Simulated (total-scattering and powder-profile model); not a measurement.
# When intensities mislead: texture in Ba₂VSi₂O₈

Ba₂VSi₂O₈, tetragonal, space group P4bm (No. 100); a = 8.483 Å and c = 5.250 Å. The lines were simulated for X-rays of 0.7293 Å, once for crystallites that point in all directions alike and once for a sample with a preferred orientation. Lines that stand closer than their width are drawn as one, and each pattern is scaled to its own strongest.

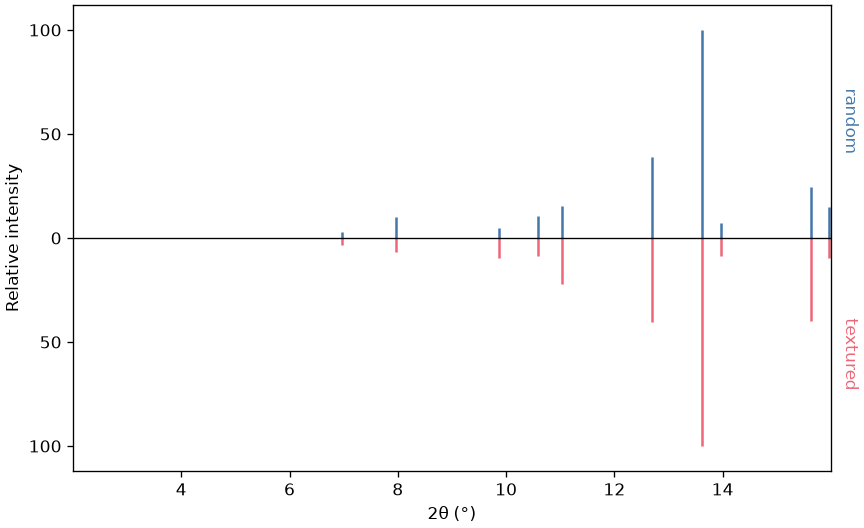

(310) at 15.6° changes most, from 24 % to 40 % of the strongest peak. The texture follows the March–Dollase function with parameter 0.7, under 1: crystallites lie mostly with (010) planes parallel to the sample's surface, as plates do, and reflections of planes near to them gain. Positions don't change, so such a pattern still fits the lattice but not the intensities that the structure alone would give.
